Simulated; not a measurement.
# Phonon dispersion of Ge

Germanium (Ge), cubic, space group Fd3̄m (No. 227), with a = 5.676 Å. The plot shows phonons computed with PBEsol from force constants that density-functional perturbation theory gave on 4 × 4 × 4 wavevectors, at the computed lattice constants. The density of states beside it is slightly smoothed.

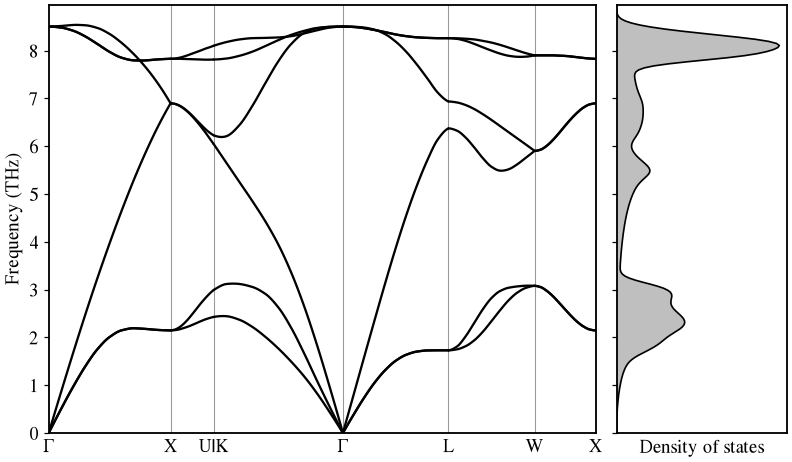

## Exercises

1. What do the slopes of the acoustic branches at Γ tell?
2. Which of the acoustic branches coincide along a line from Γ?
3. How many atoms does the primitive cell hold, judging by the number of branches?
4. What is the highest frequency on the path, in THz and in meV?

## Answers

1. The slopes of the acoustic branches next to Γ give speeds of sound towards X of 2.8 km/s for the two transverse waves and 4.8 km/s for the longitudinal one.
2. Along Γ–X, for example, the two lowest branches coincide: they are the transverse acoustic pair, which reaches 2.15 THz at X.
3. Two: there are 6 branches, three for each atom.
4. 8.54 THz, which is 35.3 meV.

Cost of the run (DFPT phonons, PBEsol, Ge, 2 atoms, k-mesh 16×16×16, cutoff 420 eV, q-mesh 4×4×4): 3 min of wall time on 8 threads of Arm Neoverse V2, shared host.
